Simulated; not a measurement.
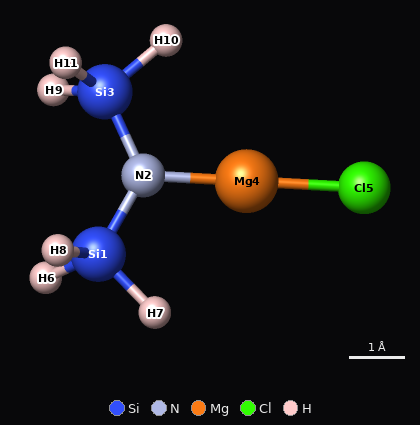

Figure 1. The input geometry (ball-and-stick view, seen at a tilt; atoms are numbered from 1 in the order of the input). Sticks mark near contacts. Bond lengths as drawn: Cl–Mg 2.17 Å, H–Si 1.49 to 1.50 Å, Mg–N 1.91 Å and N–Si 1.71 Å.

MgSi$_{2}$NH$_{6}$Cl: molecular dynamics (part 1 of 2)

- system: MgSi$_{2}$NH$_{6}$Cl, SMILES [SiH3][N]([SiH3])[Mg][Cl]
- method: RKS BLYP-d3bj/6-31G*

The geometry comes from this level: PBE0-D4/def2-TZVP. Figures and captions count atoms from 1; the log counts them from 0 in places.

The input:
```yaml
crystal:
  periodic: [false, false, false]
  atoms:
    - {symbol: Si, position_ang: [-1.399254, -0.717401, 0.527758]}
    - {symbol: N, position_ang: [-0.014771, 0.075457, -0.092993]}
    - {symbol: Si, position_ang: [1.597999, -0.119424, 0.446843]}
    - {symbol: Mg, position_ang: [-0.290276, 1.299653, -1.531073]}
    - {symbol: Cl, position_ang: [-0.606337, 2.693607, -3.168069]}
    - {symbol: H, position_ang: [-1.664489, -0.412989, 1.962412]}
    - {symbol: H, position_ang: [-2.573050, -0.224574, -0.265301]}
    - {symbol: H, position_ang: [-1.348389, -2.200003, 0.384484]}
    - {symbol: H, position_ang: [1.801611, 0.278291, 1.868639]}
    - {symbol: H, position_ang: [2.448412, 0.779142, -0.401783]}
    - {symbol: H, position_ang: [2.113941, -1.508761, 0.289782]}
basis:
  gaussian: {orbitals: "6-31G*"}
hamiltonian: {xc: {name: BLYP}, dispersion: d3bj}
md: {timestep: 0.5 fs, n_steps: 20, ensemble: nvt_nose_hoover, temperature: 700, initial_velocities: maxwell_boltzmann, seed: 845}
```

Launched with:
```bash
dft run in.yaml --threads 4 --pin off --events-out ev --progress --plain --max-ram 10444MiB
```

Output:
```
Functional definition: BLYP
  name "BLYP"
  cite "Becke, Phys. Rev. A 38, 3098 (1988) doi:10.1103/PhysRevA.38.3098"
  cite "Lee, Yang & Parr, Phys. Rev. B 37, 785 (1988) doi:10.1103/PhysRevB.37.785"
  parameter beta = 0.0042
  parameter a = 0.04918
  parameter b = 0.132
  parameter c = 0.2533
  parameter d = 0.349
  exchange = b88_x(beta = beta)
  correlation = lyp_c(a = a, b = b, c = c, d = d)
1293 factors; their error is unknown
mean field evaluation 1: about -35297.2972 eV, gradient 7.9e1 eV
mean field evaluation 2: about -35209.7096 eV, gradient 1.6e2 eV
mean field evaluation 4: about -35309.5749 eV, gradient 1.9e1 eV
mean field evaluation 8: about -35310.7277 eV, gradient 1.1e-1 eV
mean field evaluation 16: about -35310.6284 eV, gradient 8.8e-5 eV
mean field -35310.62836974 eV, -1297.6416581844 hartree, gradient 2.2e-5 eV, S^2 0.000000; 0 other end points of the search recorded, 0 dependent functions left out
the calculation of the forces begins
reference -35310.62879877 eV, -1297.6416739510 hartree; 35, 35 occupied and 68, 68 virtual orbitals, 1293 factors
md step     0: t =     0.00 fs  T =   700.0 K  F+E_penalty+E_count = -35311.30390174 eV  E_kin = 0.814338 eV  conserved = -35310.48956374 eV  (27 SCF iters)
these checks for a lower state are left out or cut short: starts, cluster_reference, orbital_swaps, neighbouring_geometries, increment
1293 factors; their error is unknown
mean field -35310.61602784 eV, -1297.6412046278 hartree, gradient 2.7e-5 eV, S^2 0.000000; 0 other end points of the search recorded, 0 dependent functions left out
[... from here on the field's lines of each further geometry are left out, up to the last ...]
md step     1: t =     0.50 fs  T =   690.0 K  F+E_penalty+E_count = -35311.29221389 eV  E_kin = 0.802704 eV  conserved = -35310.48950955 eV  (27 SCF iters)
md step     2: t =     1.00 fs  T =   666.0 K  F+E_penalty+E_count = -35311.26404627 eV  E_kin = 0.774738 eV  conserved = -35310.48930950 eV  (27 SCF iters)
md step     3: t =     1.50 fs  T =   630.7 K  F+E_penalty+E_count = -35311.22268949 eV  E_kin = 0.733706 eV  conserved = -35310.48898652 eV  (27 SCF iters)
md step     4: t =     2.00 fs  T =   588.6 K  F+E_penalty+E_count = -35311.17328558 eV  E_kin = 0.684689 eV  conserved = -35310.48860555 eV  (27 SCF iters)
md step     5: t =     2.50 fs  T =   544.6 K  F+E_penalty+E_count = -35311.12182342 eV  E_kin = 0.633586 eV  conserved = -35310.48825749 eV  (28 SCF iters)
md step     6: t =     3.00 fs  T =   503.5 K  F+E_penalty+E_count = -35311.07375356 eV  E_kin = 0.585762 eV  conserved = -35310.48802852 eV  (28 SCF iters)
md step     7: t =     3.50 fs  T =   468.3 K  F+E_penalty+E_count = -35311.03268723 eV  E_kin = 0.544783 eV  conserved = -35310.48796423 eV  (28 SCF iters)
md step     8: t =     4.00 fs  T =   439.9 K  F+E_penalty+E_count = -35310.99970230 eV  E_kin = 0.511741 eV  conserved = -35310.48805211 eV  (28 SCF iters)
md step     9: t =     4.50 fs  T =   417.3 K  F+E_penalty+E_count = -35310.97352384 eV  E_kin = 0.485423 eV  conserved = -35310.48822957 eV  (28 SCF iters)
md step    10: t =     5.00 fs  T =   398.2 K  F+E_penalty+E_count = -35310.95143996 eV  E_kin = 0.463197 eV  conserved = -35310.48841768 eV  (28 SCF iters)
md step    11: t =     5.50 fs  T =   380.1 K  F+E_penalty+E_count = -35310.93048635 eV  E_kin = 0.442162 eV  conserved = -35310.48855290 eV  (28 SCF iters)
md step    12: t =     6.00 fs  T =   361.1 K  F+E_penalty+E_count = -35310.90842112 eV  E_kin = 0.420104 eV  conserved = -35310.48860597 eV  (28 SCF iters)
md step    13: t =     6.50 fs  T =   340.4 K  F+E_penalty+E_count = -35310.88421618 eV  E_kin = 0.395994 eV  conserved = -35310.48857856 eV  (28 SCF iters)
md step    14: t =     7.00 fs  T =   318.1 K  F+E_penalty+E_count = -35310.85807371 eV  E_kin = 0.370011 eV  conserved = -35310.48849231 eV  (28 SCF iters)
md step    15: t =     7.50 fs  T =   295.1 K  F+E_penalty+E_count = -35310.83113187 eV  E_kin = 0.343265 eV  conserved = -35310.48837481 eV  (28 SCF iters)
md step    16: t =     8.00 fs  T =   272.8 K  F+E_penalty+E_count = -35310.80506347 eV  E_kin = 0.317403 eV  conserved = -35310.48824980 eV  (28 SCF iters)
md step    17: t =     8.50 fs  T =   252.9 K  F+E_penalty+E_count = -35310.78171433 eV  E_kin = 0.294255 eV  conserved = -35310.48813345 eV  (28 SCF iters)
md step    18: t =     9.00 fs  T =   236.9 K  F+E_penalty+E_count = -35310.76285089 eV  E_kin = 0.275580 eV  conserved = -35310.48803350 eV  (28 SCF iters)
md step    19: t =     9.50 fs  T =   226.0 K  F+E_penalty+E_count = -35310.75002611 eV  E_kin = 0.262929 eV  conserved = -35310.48795159 eV  (29 SCF iters)
the calculation of the forces begins
reference -35310.06984534 eV, -1297.6211327912 hartree; 35, 35 occupied and 68, 68 virtual orbitals, 1293 factors
1293 factors; their error is unknown
mean field evaluation 192: about -35310.0694 eV, gradient 1.1e-1 eV
mean field -35310.06941279 eV, -1297.6211168953 hartree, gradient 1.3e-5 eV, S^2 0.000000; 1 other end points of the search recorded, 0 dependent functions left out
the calculation of the forces begins
reference -35310.06984534 eV, -1297.6211327912 hartree; 35, 35 occupied and 68, 68 virtual orbitals, 1293 factors
md step    20: t =    10.00 fs  T =   221.4 K  F+E_penalty+E_count = -35310.74453285 eV  E_kin = 0.257598 eV  conserved = -35310.48788824 eV  (29 SCF iters)
```

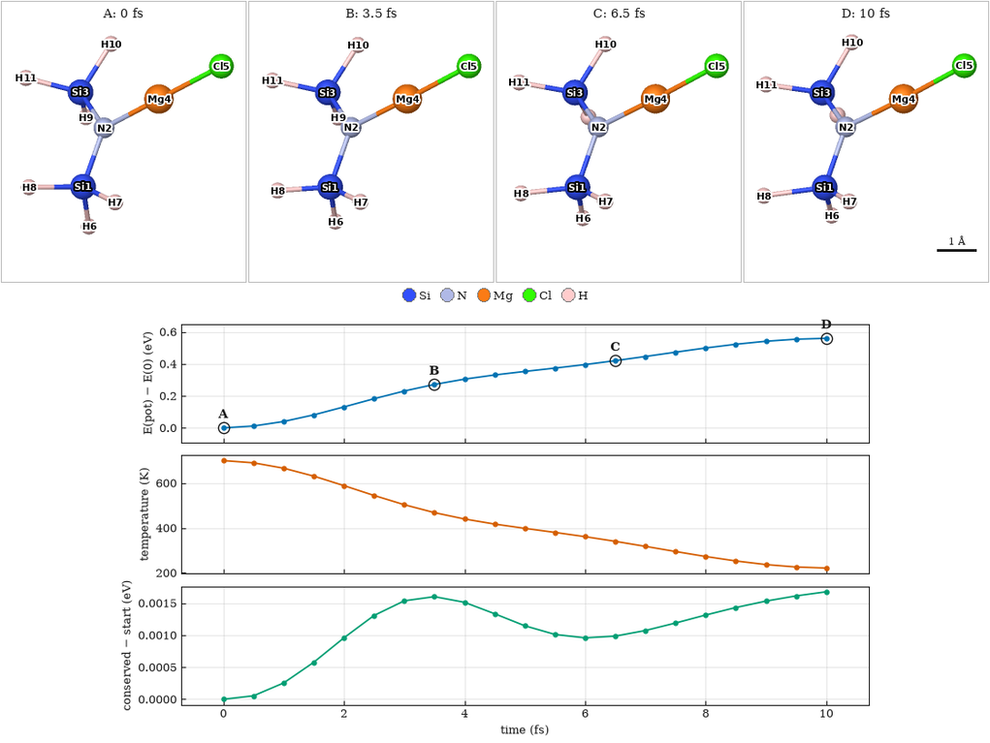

Figure 2. Frames of the molecular dynamics (ball-and-stick, seen at a tilt) above the curves, on which the letters mark them. The trajectory kept here has 21 frames over 10 fs. The temperature starts at 700 K, ranges from 221 to 700 K and averages 300 K over the second half. The potential energy ends 0.559 eV above its first value. The conserved quantity stays within 0.0017 eV. After an unweighted best fit of the last frame on the first, the root-mean-square displacement is 0.19 Å.

```
Total energy: -35310.74496540 eV, -1297.6459429959 hartree
Atom 0 at    -1.417268    -0.744578     0.535175 Å, force     1.892136    -1.387972     1.338823 eV/Å
Atom 1 at     0.010469     0.059803    -0.104618 Å, force    -1.856680     0.092921    -1.118743 eV/Å
Atom 2 at     1.603051    -0.137853     0.472697 Å, force     0.388606     0.408993    -0.945139 eV/Å
Atom 3 at    -0.301922     1.355358    -1.548974 Å, force     0.426859    -0.990687     1.018866 eV/Å
Atom 4 at    -0.602497     2.704510    -3.182061 Å, force    -0.169499     0.632019    -0.729423 eV/Å
Atom 5 at    -1.291903    -0.317691     1.989376 Å, force    -1.013356     0.090464    -0.140077 eV/Å
Atom 6 at    -2.578765    -0.470265    -0.344209 Å, force    -0.366331     0.255763     0.109403 eV/Å
Atom 7 at    -1.321054    -2.344299     0.770794 Å, force    -0.122277     1.335114    -0.632029 eV/Å
Atom 8 at     1.793511     0.513416     1.808091 Å, force     0.283408    -0.281792     0.150002 eV/Å
Atom 9 at     2.369665     0.688891    -0.589745 Å, force     0.188211    -0.361867     0.591575 eV/Å
Atom 10 at     1.962762    -1.597351     0.362166 Å, force     0.348922     0.207045     0.356741 eV/Å
Dipole moment:    -0.048683    -0.070970     0.178625 e Å
```

Trajectory as extended XYZ (Å, eV, eV/Å), 21 frames, from step=0 to step=20:
```
11
Properties=species:S:1:pos:R:3:forces:R:3 step=0 time_fs=0.0 energy=-35311.30390 temperature=700.0
Si   -1.3993   -0.7174    0.5278   -0.4583  -0.2570   0.1996
N    -0.0148    0.0755   -0.0930   -0.0595   0.2526  -0.2974
Si    1.5980   -0.1194    0.4468    0.5329  -0.0605   0.1743
Mg   -0.2903    1.2997   -1.5311    0.0116  -0.0552   0.0646
Cl   -0.6063    2.6936   -3.1681   -0.0692   0.3052  -0.3587
H    -1.6645   -0.4130    1.9624   -0.0549   0.0196   0.1882
H    -2.5730   -0.2246   -0.2653   -0.1294   0.0399  -0.0709
H    -1.3484   -2.2000    0.3845   -0.0167  -0.1963  -0.0027
H     1.8016    0.2783    1.8686    0.0530   0.0412   0.1854
H     2.4484    0.7791   -0.4018    0.0996   0.0853  -0.0768
H     2.1139   -1.5088    0.2898    0.0908  -0.1748  -0.0057
11
Properties=species:S:1:pos:R:3:forces:R:3 step=1 time_fs=0.5 energy=-35311.29221 temperature=690.0
Si   -1.4003   -0.7196    0.5276   -0.4032   0.1970   0.2518
N    -0.0113    0.0743   -0.0922   -0.2912   0.2624  -0.4002
Si    1.5978   -0.1203    0.4479    0.4943  -0.0772   0.2644
Mg   -0.2910    1.3029   -1.5325    0.0413  -0.1404   0.1601
Cl   -0.6061    2.6938   -3.1684   -0.0767   0.3324  -0.3898
H    -1.6343   -0.4095    1.9703   -0.1267   0.0343   0.1154
H    -2.5796   -0.2360   -0.2788   -0.0254   0.0094   0.0404
H    -1.3467   -2.1830    0.4100   -0.0071  -0.5837  -0.0729
H     1.7974    0.2963    1.8699    0.0739  -0.0122   0.1114
H     2.4347    0.7721   -0.4102    0.1986   0.1337  -0.1151
H     2.1010   -1.5147    0.2883    0.1224  -0.1556   0.0345
11
Properties=species:S:1:pos:R:3:forces:R:3 step=2 time_fs=1.0 energy=-35311.26405 temperature=666.0
Si   -1.4014   -0.7217    0.5275   -0.3485   0.6548   0.3077
N    -0.0079    0.0731   -0.0915   -0.5209   0.2692  -0.4999
Si    1.5977   -0.1212    0.4489    0.4657  -0.0930   0.3536
Mg   -0.2918    1.3062   -1.5340    0.0706  -0.2231   0.2522
Cl   -0.6058    2.6941   -3.1688   -0.0841   0.3593  -0.4206
H    -1.6043   -0.4060    1.9785   -0.1974   0.0459   0.0326
H    -2.5861   -0.2475   -0.2923    0.0764  -0.0189   0.1490
H    -1.3450   -2.1674    0.4354    0.0032  -0.9735  -0.1335
H     1.7933    0.3142    1.8714    0.0935  -0.0681   0.0328
H     2.4214    0.7653   -0.4190    0.2907   0.1756  -0.1485
H     2.0883   -1.5210    0.2869    0.1509  -0.1282   0.0746
11
Properties=species:S:1:pos:R:3:forces:R:3 step=3 time_fs=1.5 energy=-35311.22269 temperature=630.7
Si   -1.4025   -0.7238    0.5275   -0.2896   1.0850   0.3637
N    -0.0045    0.0720   -0.0908   -0.7460   0.2731  -0.5955
Si    1.5976   -0.1222    0.4499    0.4483  -0.1056   0.4353
Mg   -0.2926    1.3095   -1.5354    0.0995  -0.3027   0.3404
Cl   -0.6056    2.6944   -3.1692   -0.0914   0.3856  -0.4508
H    -1.5749   -0.4024    1.9868   -0.2674   0.0547  -0.0565
H    -2.5925   -0.2590   -0.3053    0.1718  -0.0437   0.2516
H    -1.3433   -2.1541    0.4605    0.0134  -1.3363  -0.1818
H     1.7894    0.3320    1.8729    0.1122  -0.1249  -0.0464
H     2.4089    0.7590   -0.4281    0.3728   0.2083  -0.1738
H     2.0760   -1.5277    0.2857    0.1765  -0.0935   0.1139
11
Properties=species:S:1:pos:R:3:forces:R:3 step=4 time_fs=2.0 energy=-35311.17329 temperature=588.6
Si   -1.4036   -0.7258    0.5274   -0.2227   1.4520   0.4174
N    -0.0013    0.0710   -0.0903   -0.9636   0.2744  -0.6864
Si    1.5976   -0.1231    0.4510    0.4426  -0.1127   0.5034
Mg   -0.2933    1.3127   -1.5367    0.1280  -0.3788   0.4240
Cl   -0.6053    2.6947   -3.1696   -0.0986   0.4113  -0.4803
H    -1.5461   -0.3986    1.9950   -0.3366   0.0610  -0.1477
H    -2.5985   -0.2706   -0.3178    0.2576  -0.0641   0.3458
H    -1.3416   -2.1440    0.4851    0.0219  -1.6385  -0.2170
H     1.7858    0.3495    1.8744    0.1299  -0.1812  -0.1229
H     2.3972    0.7532   -0.4376    0.4423   0.2294  -0.1885
H     2.0642   -1.5345    0.2848    0.1993  -0.0529   0.1521
11
Properties=species:S:1:pos:R:3:forces:R:3 step=5 time_fs=2.5 energy=-35311.12182 temperature=544.6
Si   -1.4047   -0.7276    0.5274   -0.1448   1.7218   0.4684
N     0.0017    0.0700   -0.0898   -1.1710   0.2733  -0.7717
Si    1.5976   -0.1240    0.4522    0.4484  -0.1124   0.5526
Mg   -0.2941    1.3159   -1.5381    0.1561  -0.4511   0.5028
Cl   -0.6051    2.6951   -3.1701   -0.1057   0.4361  -0.5088
H    -1.5180   -0.3947    2.0028   -0.4051   0.0652  -0.2371
H    -2.6039   -0.2823   -0.3294    0.3314  -0.0792   0.4296
H    -1.3398   -2.1379    0.5092    0.0271  -1.8476  -0.2406
H     1.7826    0.3665    1.8756    0.1468  -0.2356  -0.1934
H     2.3866    0.7479   -0.4475    0.4972   0.2373  -0.1904
H     2.0528   -1.5415    0.2842    0.2196  -0.0079   0.1886
```

Cost: a run of the calculation behind this (11 atoms in its input) took 29 s of wall time on 4 threads of Arm Neoverse V2. The host was shared, so the time is rough. The program was a development build.
